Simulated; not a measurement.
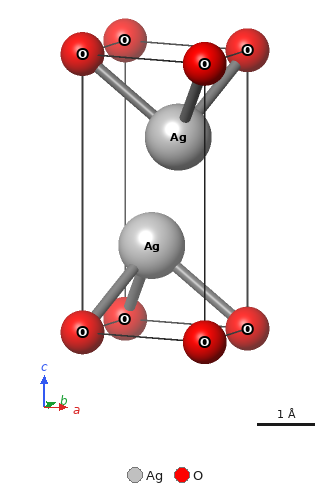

*The input geometry (ball-and-stick view of the cell of the calculation, seen at an oblique angle).*

Ag2O: single-point calculation

- system: Ag2O (P-3m1, 3 atoms in the cell)
- method: DFT, PBEsol, plane waves, PAW, no spin polarisation

The structure derives from an entry of the Crystallography Open Database.

Input
```yaml
crystal:
  lattice:
    - [3.057799870749, -2.886754205582e-11, 0.0]
    - [-1.52889993535, 2.648132367772, 0.0]
    - [0.0, 0.0, 4.9869966541]
  atoms:
    - { symbol: Ag, position: [0.3333333333333, 0.6666666666667, 0.2912172546] }
    - { symbol: Ag, position: [0.6666666666667, 0.3333333333333, 0.7087827454] }
    - { symbol: O, position: [0.0, 0.0, 0.0] }
basis:
  ecutwfc: 420
  ecutrho_ratio: 4
kpoints:
  mp_grid: { grid: [12, 12, 8] }
hamiltonian:
  xc: pbesol
scf:
  occupations: { method: gaussian, width: 0.05 }
  initial_density: { chi_scale: 0.1 }
output:
  forces: true
  stress: true
```

Machine: 4 threads of Intel Xeon @ 2.50GHz (Skylake/Cascade Lake), 189 GiB of memory available, shared host.

Launch command:
```bash
dft run input.yaml --threads 4 --pin off --max-ram 8192MiB --backend cpu --events-out ev --progress --plain --runs-dir out
```

The program's output
```
Engine: dft, x86_64-unknown-linux-gnu
Pseudopotentials: kind: paw
Pseudopotential: Ag, paw, valence charge 19, recommended cutoff 420 eV (normal), Ag.paw
Pseudopotential: O, paw, valence charge 6, recommended cutoff 420 eV (normal), O.paw
Functional definition: PBEsol
  exchange = pbesol_x
  correlation = pbesol_c
Crystal: 3 atoms, lattice volume = 40.382 Å³
Basis set: ecut = 420 eV, 785 PW (Γ), exchange–correlation on 48×48×72 points (8 copies of the dense FFT grid, shifted against one another)
Bands: 26, of which v1, the nominal top of the filled ones, is band 22 counted from 1 (21 counted from 0)
Symmetry: 12 space group operations
Space group: P-3m1 (ITA 164), of the structure as read, at distance tolerance 3.4e-5 Å
k-points: 131 of 1152
Non-local potential: Ag, projectors of the file, l = 0: 3, l = 1: 2, l = 2: 2, l = 3: 1
Non-local potential: O, projectors of the file, l = 0: 2, l = 1: 2, l = 2: 1
PAW form: soft (Blöchl's): semilocal exchange-correlation on the pseudo side does not see the compensation charge
PAW frozen core: Ag, regenerated for the run's functional, and the local potential with it (the file was generated under x = pbe(κ = 0.804, μ = 0.2195149727645171), c = pbe(β = 0.06672455060314922))
PAW frozen core: O, regenerated for the run's functional, and the local potential with it (the file was generated under x = pbe(κ = 0.804, μ = 0.2195149727645171), c = pbe(β = 0.06672455060314922))
PAW one-centre angular grid: Ag, 590 points (default); XC on 64 Gauss nodes
PAW one-centre angular grid: O, 110 points (default); XC on 64 Gauss nodes
Initial density: superposition of atomic densities (chi_scale 0.1, normalization cell, long waves kept (reshape's long-wave potential 0.25 eV rms))
Initial wavefunctions: pseudopotential atomic-orbital guess
Functional: x = pbesol(κ = 0.804, μ = 0.12345679012345678), c = pbesol(β = 0.046)
SCF iter   1: F=—  HF=-15604.648377 eV  |F-HF|=—  |Δ(HF+E_count)|=         —  Δρ=1.25e-1  dr2=1.14e1  ethr=3.10e-3  ⟨swp⟩=5.0  Hψ=12293  notcnv=0
preconditioner: auto → Kerker (q_TF=auto, 2.768 Å⁻¹)  [metal: Δε(μ)=0.050 eV  Ē_g=10.753 eV  σ=0.050 eV  W_gap=0.48  n_scr=22 (ndim 8)  ℏωp=30.9 eV  f_vac=0.000  D(μ)=1.26/eV (n_scr^D=8)]
SCF iter   2: F=—  HF=-15603.381580 eV  |F-HF|=—  |Δ(HF+E_count)|=    1.27e0  Δρ=5.78e-2  dr2=3.55e0  ethr=3.10e-3  ⟨swp⟩=2.0  Hψ=5327  notcnv=0  defer=8
SCF iter   3: F=—  HF=-15602.804544 eV  |F-HF|=—  |Δ(HF+E_count)|=   5.77e-1  Δρ=1.28e-2  dr2=2.11e-1  ethr=3.10e-3  ⟨swp⟩=2.6  Hψ=6033  notcnv=0  defer=8
SCF iter   4: F=—  HF=-15602.749525 eV  |F-HF|=—  |Δ(HF+E_count)|=   5.50e-2  Δρ=3.98e-3  dr2=1.18e-2  ethr=4.79e-4  ⟨swp⟩=2.8  Hψ=6447  notcnv=0  defer=2
SCF iter   5: F=—  HF=-15602.747971 eV  |F-HF|=—  |Δ(HF+E_count)|=   1.55e-3  Δρ=1.41e-3  dr2=1.17e-3  ethr=2.68e-5  ⟨swp⟩=1.3  Hψ=3791  notcnv=0  defer=2
SCF iter   6: F=—  HF=-15602.747860 eV  |F-HF|=—  |Δ(HF+E_count)|=   1.11e-4  Δρ=5.09e-4  dr2=7.39e-5  ethr=2.67e-6  ⟨swp⟩=2.0  Hψ=5192  notcnv=0  defer=2
SCF iter   7: F=—  HF=-15602.747842 eV  |F-HF|=—  |Δ(HF+E_count)|=   1.81e-5  Δρ=1.62e-4  dr2=1.11e-5  ethr=1.68e-7  ⟨swp⟩=2.0  Hψ=5878  notcnv=0  defer=2
SCF iter   8: F=—  HF=-15602.747842 eV  |F-HF|=—  |Δ(HF+E_count)|=   4.10e-7  Δρ=5.06e-5  dr2=1.14e-6  ethr=2.51e-8  ⟨swp⟩=2.8  Hψ=6314  notcnv=0  defer=2
SCF iter   9: F=-15602.747841 eV  HF=-15602.747841 eV  |F-HF|=3.05e-8  |Δ(HF+E_count)|=   6.23e-8  Δρ=1.37e-5  dr2=7.38e-8  ethr=2.27e-10  ⟨swp⟩=2.6  Hψ=12303  notcnv=0
SCF 1 converged in 9 iterations: F = -15602.747841 eV  dr2 = 7.38e-8
  greatest PAW one-centre occupation: 1.001 electrons in one spin orbital (limit 2), on the Ag atom at site 1 (counted from 0), in its partial waves of l = 0
SCF converged after 9 iterations
Free energy (F): -15602.747841 eV
Harris-Foulkes:  -15602.747841 eV  (|F-HF|=3.05e-8)
Internal energy: -15602.744951 eV  (E = F + TS)
E sigma→0 (E₀):  -15602.746396 eV
Entropy (-TS):   -0.002890 eV (-0.963 meV/atom)
Fermi energy:    15.076441 eV
--- Per-component energies (eV) ---
  E_band       = -477.128119
  E_kinetic    = 1226.241568
  E_local      = -4707.887379  (includes V_loc(G=0)·N_el)
  E_nonlocal   = 215.813555
  E_hartree    = 2103.118047
  E_xc         = -438.752123
  E_vxc        = -560.326952  (∫ρ·V_xc dr)
  E_paw        = -7821.022903  (= ΣΔE_a)
  E_vpaw       = -857.210566  (= ΣTr[D̂ρ^β])
  E_aug_tail   = 0.002940  (compensation charges beyond the density's cutoff)
  E_ewald      = -6180.939423
  E_core_change = 0.680766  (= ΣΔE_core)
  E_smearing   = -0.002890  (= −TS)
  E_closure    = -0.000000  (closes the sum)
  Σ components = -15602.747841   (vs F -15602.747841, Δ=0.00e0)
--- Forces (eV/Å), atoms counted from 1 ---
  atom   1  Ag    -0.00000000     0.00000000     0.00155385
  atom   2  Ag     0.00000000    -0.00000000    -0.00155385
  atom   3  O      0.00000000    -0.00000000     0.00000000
  max |Σ_I F_I| component: 2.31e-18 eV/Å
--- Stress (GPa, compression-positive) ---
        2.032629       0.000000      -0.000000
        0.000000       2.032629       0.000000
       -0.000000       0.000000       2.070709
  P = ⅓ Tr σ = 2.0453 GPa (20.453 kbar)
```

Key numbers

| quantity | value |
| --- | --- |
| outcome | converged |
| space group (tolerance 0.01 Å) | P-3m1 (164) |
| electrons treated | 44 |
| free energy | −15602.7478 eV |
| Fermi energy | 15.076 eV |
| pressure | 2.05 GPa |
| largest force (length of the vector) | 0.002 eV/Å |
| wall time | 5.3 s (CPU time 15 s) |
| peak memory | 0.41 GiB |

Notes

Settings chosen away from the usual ones: scf.initial_density.chi_scale = 0.1.
